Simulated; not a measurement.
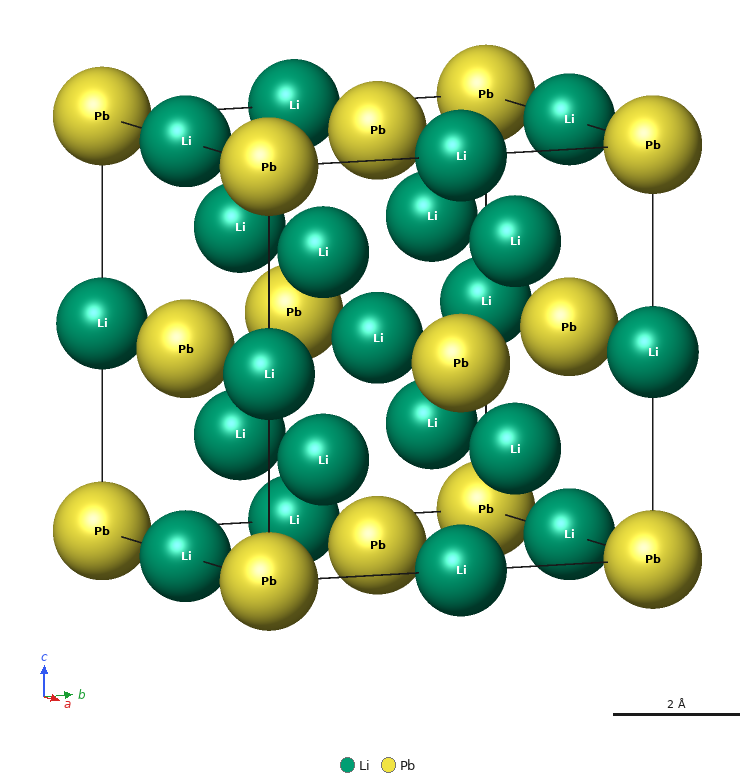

**Figure 1.** The structure as given in the input (spheres-only view of the cell 4 times as large as that of the calculation, set on its symmetry axes, seen slightly off an axis). An atom can appear more than once, as a periodic image.

**Li₃Pb: single-point calculation**

Li₃Pb (4 atoms in the cell), computed with DFT, PBE, dispersion d4, plane waves, PAW, no spin polarisation.

The structure derives from an entry of the Crystallography Open Database.

Input:
```yaml
crystal:
  lattice:
    - [0.0, 3.3434996843, 3.3434996843]
    - [3.3434996843, 0.0, 3.3434996843]
    - [3.3434996843, 3.3434996843, 0.0]
  atoms:
    - { symbol: Li, position: [0.5, 0.5, 0.5] }
    - { symbol: Li, position: [0.25, 0.25, 0.25] }
    - { symbol: Li, position: [0.75, 0.75, 0.75] }
    - { symbol: Pb, position: [0.0, 0.0, 0.0] }
basis:
  ecutwfc: 420
  ecutrho_ratio: 4
kpoints:
  mp_grid: { grid: [10, 10, 10], shift: [0.5, 0.5, 0.5] }
hamiltonian:
  xc: pbe
  dispersion: d4
scf:
  occupations: { method: gaussian, width: 0.05 }
output:
  forces: true
  stress: true
```

Hardware: 4 threads of Arm Neoverse V1, 24 GiB of memory available, shared host.

Run as:
```bash
dft run input.yaml --threads 4 --pin off --max-ram 9216MiB --backend cpu --events-out ev --progress --plain --runs-dir out
```

Output:
```
Warning: crystal.symmetry: narrowed to the stabiliser of the k-point mesh — unitary ops 48 → 12; excluded 36 operations that carry a point of the 10×10×10 mesh (shift [0.5, 0.5, 0.5]) off the mesh (the run samples exactly the mesh kpoints.mp_grid names, as under crystal.symmetry.detect: false, and its converged state has the mesh's symmetry, not the crystal's; ε∞, the Born charges and the force constants of a linear response (`dielectric:` by the response, `phonons.method: dfpt`) are averaged over those of the crystal's operations that the state keeps within a tolerance, where `mesh_tensors`, `unaveraged_element` or `gamma_mean_max_change_ev_ang2` stands beside them; a row that `dielectric.field_direction` solves alone is averaged likewise, with nothing beside; a Γ-centred mesh of equal divisions is mapped onto itself by every operation and keeps the whole group, as does a half-shifted one under kpoints.further_shifts: images)
Engine: dft, aarch64-unknown-linux-gnu
Pseudopotentials: kind: paw
Pseudopotential: Li, paw, valence charge 3, recommended cutoff 420 eV (normal), Li.paw
Pseudopotential: Pb, paw, valence charge 14, recommended cutoff 420 eV (normal), Pb.paw
Functional definition: PBE
  parameter kappa = 0.804
  parameter beta = 0.06672455060314922
  exchange = pbe_x(kappa = kappa, mu = beta*pi^2/3)
  correlation = pbe_c(beta = beta)
Crystal: 4 atoms, lattice volume = 74.754 Å³
Basis set: ecut = 420 eV, 1459 PW (Γ), exchange–correlation on 64×64×64 points (8 copies of the dense FFT grid, shifted against one another)
Bands: 16, of which v1, the nominal top of the filled ones, is band 12 counted from 1 (11 counted from 0)
Symmetry: 12 space group operations
k-points: 110 of 1000
Non-local potential: Li, projectors of the file, l = 0: 3, l = 1: 2, l = 2: 1
Non-local potential: Pb, projectors of the file, l = 0: 2, l = 1: 2, l = 2: 2, l = 3: 2
PAW form: soft (Blöchl's): semilocal exchange-correlation on the pseudo side does not see the compensation charge
PAW one-centre angular grid: Li, 110 points (default); XC on 64 Gauss nodes
PAW one-centre angular grid: Pb, 590 points (default); XC on 64 Gauss nodes
Initial density: superposition of atomic densities (neutral atoms: chi_scale 0, normalization atom), corrected by the library's trained network
Initial wavefunctions: pseudopotential atomic-orbital guess
Functional: x = pbe(κ = 0.804, μ = 0.2195149727645171), c = pbe(β = 0.06672455060314922)
SCF iter   1: F=—  HF=-12522.195090 eV  |F-HF|=—  |Δ(HF+E_count)|=         —  Δρ=9.18e-4  dr2=5.32e-4  ethr=1.77e-3  ⟨swp⟩=6.1  Hψ=9050  notcnv=0
preconditioner: auto → Kerker (q_TF=auto, 2.242 Å⁻¹)  [metal: Δε(μ)=0.031 eV  Ē_g=14.743 eV  σ=0.050 eV  W_gap=0.34  n_scr=14 (ndim 8)  ℏωp=17.7 eV  f_vac=0.000  D(μ)=1.43/eV (n_scr^D=8)]
SCF iter   2: F=—  HF=-12522.194017 eV  |F-HF|=—  |Δ(HF+E_count)|=   1.07e-3  Δρ=6.08e-4  dr2=4.96e-4  ethr=2.31e-6  ⟨swp⟩=2.1  Hψ=3565  notcnv=0
SCF iter   3: F=—  HF=-12522.193971 eV  |F-HF|=—  |Δ(HF+E_count)|=   4.60e-5  Δρ=3.81e-4  dr2=2.34e-4  ethr=2.16e-6  ⟨swp⟩=1.0  Hψ=1721  notcnv=0
SCF iter   4: F=—  HF=-12522.193918 eV  |F-HF|=—  |Δ(HF+E_count)|=   5.25e-5  Δρ=6.74e-5  dr2=4.72e-6  ethr=1.02e-6  ⟨swp⟩=2.0  Hψ=2067  notcnv=0
SCF iter   5: F=—  HF=-12522.193913 eV  |F-HF|=—  |Δ(HF+E_count)|=   5.12e-6  Δρ=1.98e-5  dr2=5.48e-7  ethr=2.05e-8  ⟨swp⟩=2.3  Hψ=2276  notcnv=0
SCF iter   6: F=-12522.193913 eV  HF=-12522.193913 eV  |F-HF|=4.02e-8  |Δ(HF+E_count)|=   1.14e-7  Δρ=6.36e-6  dr2=6.71e-8  ethr=4.35e-10  ⟨swp⟩=4.6  Hψ=5545  notcnv=0
SCF 1 converged in 6 iterations: F = -12522.193913 eV  dr2 = 6.71e-8
  greatest PAW one-centre occupation: 1.000 electrons in one spin orbital (limit 2), on the Li atom at site 2 (counted from 0), in its partial waves of l = 0
```

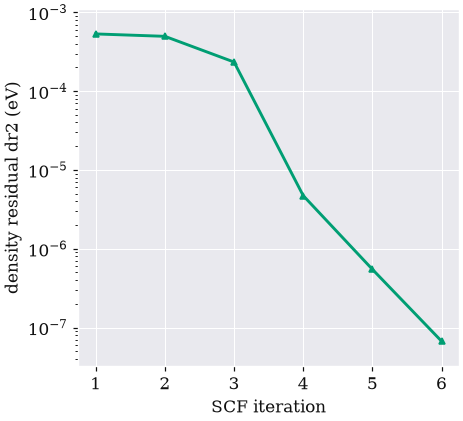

**Figure 2.** Convergence of the self-consistent field: density residual dr2 against the SCF iteration. The residual falls at every step.

```
SCF converged after 6 iterations
Free energy (F): -12522.193913 eV
Harris-Foulkes:  -12522.193913 eV  (|F-HF|=4.02e-8)
Internal energy: -12522.192121 eV  (E = F + TS)
E sigma→0 (E₀):  -12522.193017 eV
Entropy (-TS):   -0.001792 eV (-0.448 meV/atom)
Fermi energy:    5.418386 eV
--- Per-component energies (eV) ---
  E_band       = -339.056347
  E_kinetic    = 357.146752
  E_local      = -1621.748544  (includes V_loc(G=0)·N_el)
  E_nonlocal   = 249.715614
  E_hartree    = 614.078511
  E_xc         = -251.999762
  E_vxc        = -173.111226  (∫ρ·V_xc dr)
  E_paw        = -10472.326669  (= ΣΔE_a)
  E_vpaw       = -379.209895  (= ΣTr[D̂ρ^β])
  E_aug_tail   = 0.000090  (compensation charges beyond the density's cutoff)
  E_ewald      = -1396.651544
  E_disp       = -0.406569  (pairwise vdW)
  E_smearing   = -0.001792  (= −TS)
  E_closure    = 0.000000  (closes the sum)
  Σ components = -12522.193913   (vs F -12522.193913, Δ=0.00e0)
--- Forces (eV/Å), atoms counted from 1 ---
  atom   1  Li     0.00000000     0.00000000     0.00000000
  atom   2  Li    -0.00223228    -0.00223228    -0.00223228
  atom   3  Li     0.00223228     0.00223228     0.00223228
  atom   4  Pb    -0.00000000    -0.00000000     0.00000000
  max |Σ_I F_I| component: 9.11e-18 eV/Å
--- Stress (GPa, compression-positive) ---
       -0.731596       0.071051       0.071051
        0.071051      -0.731596       0.071051
        0.071051       0.071051      -0.731596
  P = ⅓ Tr σ = -0.7316 GPa (-7.316 kbar)
```

Key numbers:

- outcome: converged
- space group (tolerance 0.01 Å): Fm-3m (225)
- electrons treated: 23
- free energy: −12522.1939 eV
- Fermi energy: 5.418 eV
- pressure: −0.73 GPa
- largest force (length of the vector): 0.004 eV/Å
- wall time: 2 s (CPU time 7.3 s)
- peak memory: 0.42 GiB

Notes:

Settings chosen away from the usual ones: hamiltonian.dispersion = "d4", kpoints.mp_grid.shift = [0.5, 0.5, 0.5]. Warnings of the run: the k-point mesh lowers the symmetry that the run can use. Spin–orbit coupling is left out, which matters for Pb.
